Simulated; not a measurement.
# BGe₂H (singlet): trial inputs and their diagnosis at a displaced geometry (v1)

1 input is run for BGe₂H (singlet) as typed; the log has to tell whether the result can be used and what must change.

Program: an electronic-structure code, Gaussian basis. Level of theory: the settings change from run to run. These are calculated values, not measurements.

24 further runs of the same task are left out: 13 that didn't finish, 11 set aside as unsound or not needed. Runs told in other sessions of the task aren't counted.

## Step 1: What is computed

The geometry is a PBE0/def2-TZVP stationary point (not a proven minimum) with its atoms shifted at random (size 0.040 Å). No spin-orbit coupling is included. The filled d shell of Ge may be among the frozen orbitals whatever the setting's name suggests.

4 atoms, charge 0, spin multiplicity 1.

Atoms are counted from 1 here; the program's logs count them from 0.

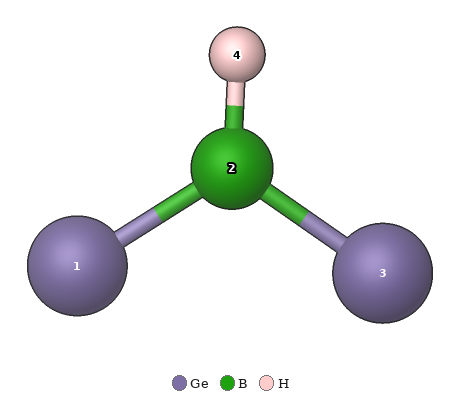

The geometry (germanium purple, boron green, hydrogen pink); atoms are numbered from 1 in the order of the file.

Geometry (Å):

```xyz
4
BGe2H
Ge   -0.0214   -0.1098    1.6066
B    -0.0222    0.9824    0.0146
Ge    0.0258   -0.0666   -1.6088
H    -0.0770    2.1800    0.0018
```

## Step 2: Try 1

Contents of in.yaml:

```yaml
crystal:
  periodic: [false, false, false]
  atoms:
    - {symbol: Ge, position_ang: [-0.021378, -0.109816, 1.606601]}
    - {symbol: B, position_ang: [-0.022211, 0.982431, 0.014629]}
    - {symbol: Ge, position_ang: [0.025753, -0.066649, -1.608803]}
    - {symbol: H, position_ang: [-0.077024, 2.180010, 0.001818]}
basis:
  gaussian: {orbitals: cc-pVDZ}
correlation: {method: sc_nevpt2, electrons: outside_noble_gas, active_space: {window: {electrons: 2, orbitals: 2}, states: [{multiplicity: 1, irrep: T2g, weights: [1]}]}}
```

Started as:

```sh
$ dft run in.yaml --threads 1 --pin off --events-out ev --progress --plain --max-ram 2393MiB
```

The log of the run:

```text
Functional definition: HF
  name "HF"
  cite "Fock, Z. Phys. 61, 126 (1930) doi:10.1007/BF01340294"
  parent pbe
  exchange = exact_x
  correlation = 0
1431 factors; integrals over basis functions are off by at most 1.4e-7 eV
mean field evaluation 1: about -113628.2929 eV, gradient 2.2e1 eV
mean field evaluation 2: about -113628.3203 eV, gradient 2.2e1 eV
mean field evaluation 4: about -113630.2588 eV, gradient 2.7e0 eV
mean field evaluation 8: about -113630.3444 eV, gradient 1.5e-3 eV
mean field -113630.34444012 eV, -4175.8381367605 hartree, gradient 3.4e-6 eV, S^2 0.000000; 0 other end points of the search recorded, 0 dependent functions left out; unrestricted orbitals would lower it
reference -113630.34444012 eV, -4175.8381367605 hartree; 35, 35 occupied and 38, 38 virtual orbitals, 1431 factors
Error: the irrep T2g is not accepted for these orbitals, which take A, or 1 to 1
```

Wall time 3.1 s (1 thread of Arm Neoverse V1, shared host).

What is wrong: The run stopped with an error. The symmetry label isn't among those of the (sub)group in which the program labels its orbitals. To mend it, name an irrep that the log lists.

## Step 3: How the runs ended

```csv
try,level,ended,cause,time
1,"NEVPT2(2,2)/cc-pVDZ",stopped by an error,the symmetry label isn't among those of the (sub)group in which the program labels its orbitals,3.1 s
```

1 stopped by an error.
